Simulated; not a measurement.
**Energy of C along an even scaling of the cell**

System: C (2 atoms in the cell).
Method: Kohn-Sham DFT of a periodic cell, r2SCAN with D3(BJ), all-electron LAPW, scalar-relativistic, spin-polarised.

The 7 runs differ only in the geometry, by an even scaling of the cell at fixed fractional positions. The total moment is held fixed by the input. The structure derives from an entry of the Crystallography Open Database.

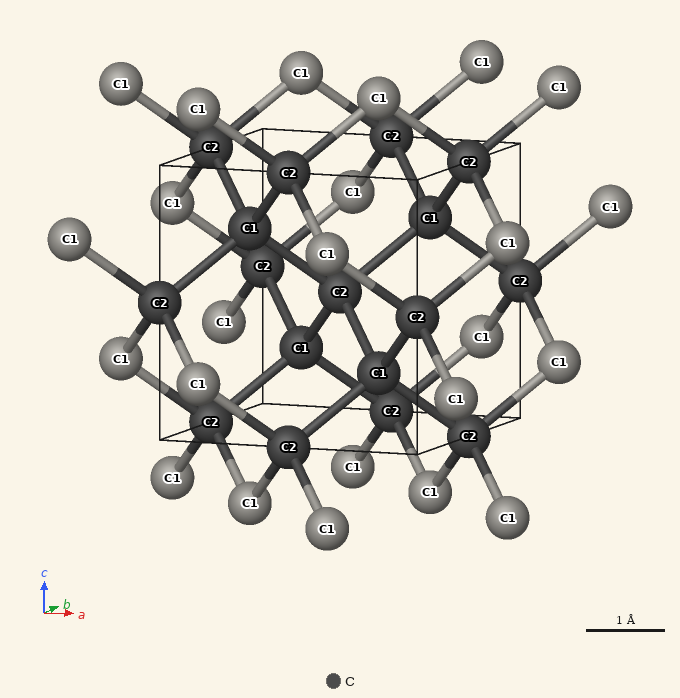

Figure 1. The structure of run 4 (ball-and-stick view of the cell 4 times as large as that of the calculation, set on its symmetry axes, seen slightly off an axis; neighbours outside the cell are drawn fainter; atoms are numbered from 1 in the order of the input).

## Input of run 4
```yaml
crystal:
  lattice:
    - [0.0, 1.78337, 1.78337]
    - [1.78337, 0.0, 1.78337]
    - [1.78337, 1.78337, 0.0]
  atoms:
    - { symbol: C, position: [0.75, 0.75, 0.75], spin: -0.47 }
    - { symbol: C, position: [0.5, 0.5, 0.5], spin: 0.47 }
kpoints:
  mp_grid: { grid: [13, 13, 13] }
scf:
  occupations: { method: cold, width: 0.05 }
hamiltonian:
  xc: r2scan
  dispersion: d3bj
  pseudopotentials: { kind: all_electron, lapw: { basis_error: 0.0005 } }
magnetization:
  spin_polarized: true
  initial_magnetization: 0.0
  spin_locking: { lock_magnetization: hard }
output:
  forces: true
  stress: true
  eigenvalues: true
```

Command:
```bash
dft run input.yaml --threads 1 --pin off --max-ram 2560MiB --backend cpu --events-out ev --progress --plain --runs-dir out
```

Run 3 differs from it as follows:
```diff
-    - [0.0, 1.78337, 1.78337]
-    - [1.78337, 0.0, 1.78337]
-    - [1.78337, 1.78337, 0.0]
+    - [0.0, 1.7714007132, 1.7714007132]
+    - [1.7714007132, 0.0, 1.7714007132]
+    - [1.7714007132, 1.7714007132, 0.0]
```

## Results, with one run withheld

```csv
run,volume per atom (Å³),"free energy per atom, from the lowest run given (meV)",pressure (GPa),gap on the mesh (eV)
1,5.332,19.59,25.07,4.50
2,5.445,5.82,14.02,4.46
3,5.558,?,?,?
4,5.672,0.00,−5.20,4.36
5,5.785,6.66,−13.52,4.32
6,5.899,18.96,−21.10,4.27
7,6.012,36.37,−27.99,4.23
```

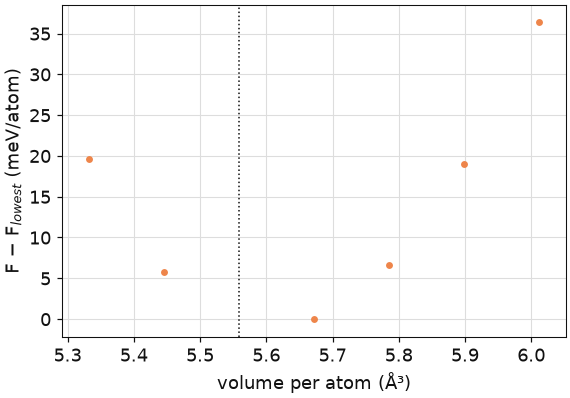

Figure 2. Free energy per atom of the runs given; the dotted line marks run 3.

What should run 3 give?

A cubic polynomial in V^(−2/3) (the Birch–Murnaghan form), fitted to the 6 runs given, misses them by at most 0.04 meV per atom. With x = V^(−2/3) − 0.31404 Å⁻², it reads F = 0.3525 − 1014.5 x + 1.7955e+05 x² − 82888 x³ (meV per atom). At run 3 it gives −0.48 meV per atom, and the run itself gives −0.49. The slope of the fit gives a pressure −dF/dV of 4.01 GPa there, and the run prints 3.96 GPa. The two needn't agree exactly: the fit is approximate, and the printed stress is taken on a finite basis. The fit has its minimum at 5.606 Å³ per atom, where V d²F/dV² gives 456 GPa: the bulk modulus at this level, since symmetry fixes the shape and the positions. The gap on the mesh goes, without turning, from 4.50 eV in run 1 to 4.23 eV in run 7; run 3 has 4.41 eV. These are gaps of this functional on this mesh, which can miss the band edges; they aren't the measured gap.

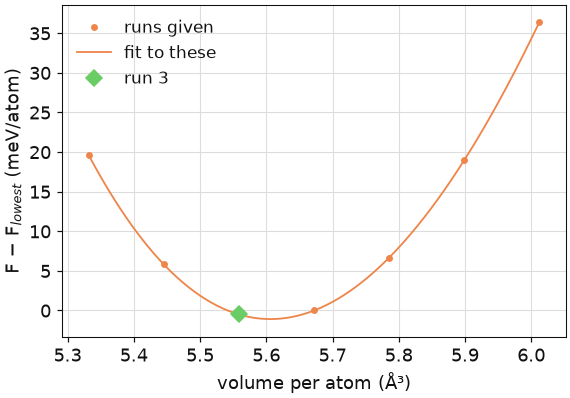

Figure 3. The fit and the withheld run.

## Output, shortened to warnings, some set-up lines, iterations and results (run 3)
```
Warning: the engine holds no damping parameters fitted to this dispersion correction and functional, so the run takes those fitted to r2scan beside the three-body term, which d3bj leaves out (hamiltonian.dispersion, under Limitations)
WARN: the starting moments were not kept: the SCF closed with an absolute magnetisation of 2.2e-7 μB, where they sum to 0.94 μB in size (2 sites). That is at most 0.1 of that sum. Measured as dr2_m measures the in/out step, that magnetisation stands 1.7e-14 eV from none, at or under the dr2_threshold of 1.0e-7 eV: it is no larger than a step whose dr2_m would equal this threshold. The system may …
Basis set: ecut = 495.575895294008 eV, 283 PW (Γ), exchange–correlation at level 3
Symmetry: 24 space group operations
k-points: 84 of 2197 (time reversal used)
Initial density: superposition of atomic densities (chi_scale 0.1, normalization cell)
[...]
SCF iter   1: F=—  HF=-2075.412229 eV  |F-HF|=—  |Δ(HF+E_count)|=         —  Δρ=6.94e-2 (↑6.94e-2 ↓6.94e-2)  dr2=1.45e0  dr2_τ=4.26e-2  dr2_m=1.72e-2  M=0.000 μB ∫|m|=0.198 …
SCF iter   2: F=—  HF=-2075.233358 eV  |F-HF|=—  |Δ(HF+E_count)|=   1.79e-1  S|Δr|=    0.00e0  Δρ=4.61e-2 (↑4.61e-2 ↓4.61e-2)  dr2=6.08e-1  dr2_τ=1.80e-2  dr2_m=1.26e-2  …
SCF iter   3: F=—  HF=-2075.174781 eV  |F-HF|=—  |Δ(HF+E_count)|=   5.86e-2  S|Δr|=    0.00e0  Δρ=7.80e-3 (↑7.80e-3 ↓7.80e-3)  dr2=2.44e-3  dr2_τ=3.10e-3  dr2_m=3.99e-3  …
SCF iter   4: F=—  HF=-2075.185734 eV  |F-HF|=—  |Δ(HF+E_count)|=         —  Δρ=3.16e-3 (↑3.16e-3 ↓3.15e-3)  dr2=2.38e-4  dr2_τ=2.45e-4  dr2_m=9.38e-4  M=0.000 μB ∫|m|=0.051 …
SCF iter   5: F=—  HF=-2075.186854 eV  |F-HF|=—  |Δ(HF+E_count)|=   1.12e-3  S|Δr|=    0.00e0  Δρ=2.28e-3 (↑2.28e-3 ↓2.28e-3)  dr2=1.24e-4  dr2_τ=1.63e-4  dr2_m=4.59e-4  …
SCF iter   6: F=—  HF=-2075.188007 eV  |F-HF|=—  |Δ(HF+E_count)|=   1.15e-3  S|Δr|=    0.00e0  Δρ=1.09e-3 (↑1.09e-3 ↓1.09e-3)  dr2=9.18e-5  dr2_τ=6.11e-5  dr2_m=3.96e-5  …
SCF iter   7: F=—  HF=-2075.188168 eV  |F-HF|=—  |Δ(HF+E_count)|=   1.62e-4  S|Δr|=    0.00e0  Δρ=1.28e-4 (↑1.28e-4 ↓1.28e-4)  dr2=1.46e-6  dr2_τ=1.98e-6  dr2_m=1.54e-7  …
SCF iter   8: F=—  HF=-2075.188174 eV  |F-HF|=—  |Δ(HF+E_count)|=   6.00e-6  S|Δr|=    0.00e0  Δρ=2.61e-5 (↑2.61e-5 ↓2.60e-5)  dr2=3.39e-9  dr2_τ=1.80e-8  dr2_m=6.52e-8  …
SCF iter   9: F=-2075.188174 eV  HF=-2075.188174 eV  |F-HF|=3.95e-8  |Δ(HF+E_count)|=   1.70e-7  S|Δr|=    0.00e0  Δρ=1.64e-5 (↑1.64e-5 ↓1.64e-5)  dr2=1.07e-9  dr2_τ=7.01e-9  …
SCF iter  10: F=-2075.188174 eV  HF=-2075.188174 eV  |F-HF|=4.71e-10  |Δ(HF+E_count)|=   6.10e-8  S|Δr|=    0.00e0  Δρ=8.78e-7 (↑8.78e-7 ↓8.70e-7)  dr2=2.15e-11  …
SCF iter  11: F=-2075.188174 eV  HF=-2075.188174 eV  |F-HF|=1.31e-10  |Δ(HF+E_count)|=  6.52e-10  S|Δr|=    0.00e0  Δρ=2.68e-7 (↑2.63e-7 ↓2.68e-7)  dr2=6.89e-13  …
SCF iter  12: F=-2075.188174 eV  HF=-2075.188174 eV  |F-HF|=9.09e-13  |Δ(HF+E_count)|=  2.66e-10  S|Δr|=    0.00e0  Δρ=2.44e-8 (↑2.44e-8 ↓2.24e-8)  dr2=2.20e-14  …
SCF 1 converged in 12 iterations: F = -2075.188174 eV  dr2 = 2.20e-14
WARN: the starting moments were not kept: the SCF closed with an absolute magnetisation of 2.2e-7 μB, where they sum to 0.94 μB in size (2 sites). That is at most 0.1 of that sum. Measured as dr2_m measures the in/out step, that magnetisation stands 1.7e-14 eV from none, at or under the …
this state was not tested for a lower state beside it, because cold or Methfessel-Paxton smearing, or corrected tetrahedra, fill the levels in a way that the test cannot read (fill_not_monotonic; see scf.lower_state_search)
SCF converged after 12 iterations
Magnetization: 0.0000 μB (6.0000 up, 6.0000 down)
Absolute magnetization: 0.0000 μB (∫|ρ↑−ρ↓|)
Spin contamination: 0.0000 ħ² per cell (⟨S²⟩ above its minimum at these occupations)
Per-site moments (μB) at R_I (Å): [(-7.642252919382031e-8, 0.7670389975267615), (7.645440414094651e-8, 0.7670389975267615)]
Free energy (F): -2075.188174 eV
Harris-Foulkes:  -2075.188174 eV  (|F-HF|=9.09e-13)
Internal energy: -2075.188174 eV  (E = F + TS)
E sigma→0 (E₀):  -2075.188174 eV
Fermi energy:    16.215692 (↑ 16.215692, ↓ 16.215692) eV
Step filling:    the computed levels leave a gap of 4.4075 eV = 88.2 smearing widths at the electron count (spin ↑); against every level under it full and every level over it empty, smearing changes F+E_penalty+E_count by +0.00e0 meV and its σ→0 estimate by +0.00e0 meV through this channel's levels
Step filling:    the computed levels leave a gap of 4.4075 eV = 88.2 smearing widths at the electron count (spin ↓); against every level under it full and every level over it empty, smearing changes F+E_penalty+E_count by +0.00e0 meV and its σ→0 estimate by +0.00e0 meV through this channel's levels
--- Per-component energies (eV) ---
[...]
```

Notes on the run: some starting moments were not kept; the state was not tested for a lower one; the dispersion correction has no parameters fitted for this combination and takes those fitted for r2SCAN with other terms.

Cost: 7 timed runs behind this (r2SCAN+D3(BJ) single point; inputs of 2 atoms) needed 21 s of wall time each, on one thread of Intel Xeon Platinum 8488C (Sapphire Rapids). The hosts were shared, and the program was a development build.
